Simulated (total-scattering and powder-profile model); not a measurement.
# Peak widths in the powder pattern of BaTi₂Bi₂O: size and strain

BaTi₂Bi₂O (space group P4/mmm, No. 123); a = 4.115 Å and c = 8.707 Å (computed by DFT). The lines were simulated for Cu Kα₁ radiation with everything equal but the crystallites: large ones, ones of 50 nm and 20 nm, and ones with a microstrain of 0.1 %. The left panel shows the shape that the simulation gives one line, without its neighbours; the right one shows the widths of all lines.

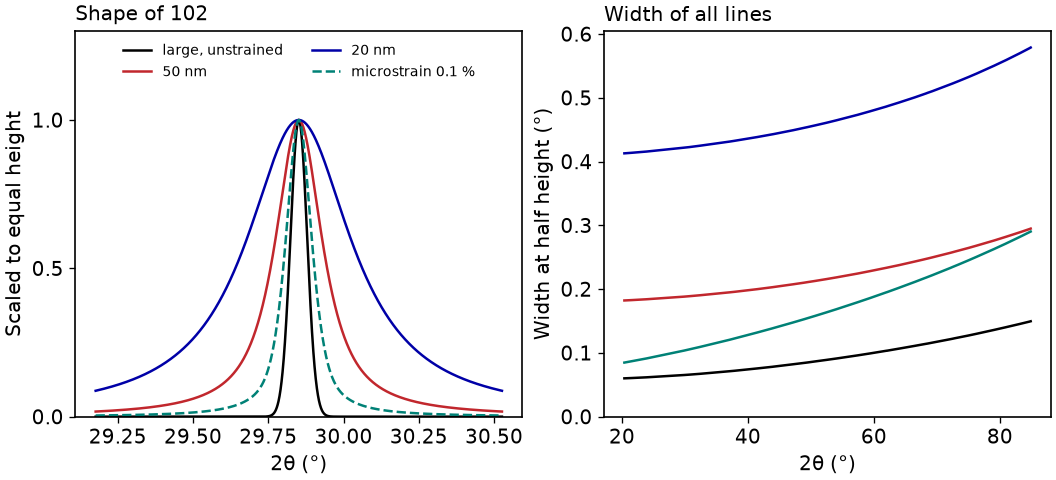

(102) at 29.9° is 0.065° wide for large, unstrained crystallites, which is the instrument's share, and 0.422° for crystallites of 20 nm. Scherrer's formula D = 0.9λ/(β cos θ), with the difference of 0.357° as β, gives 23 nm against the 20 nm put in; the two widths don't simply add, since the instrument's part is Gaussian and that of the size Lorentzian. Microstrain, a spread of the lattice constants, broadens lines by 4ε tan θ and so acts most at high angles (0.085° to 0.290° wide over this range at 0.1 %), while the size broadens them by 1/cos θ, nearly evenly at low angles. That difference tells the two apart. Whether BaTi₂Bi₂O takes this structure at room conditions isn't tested here.
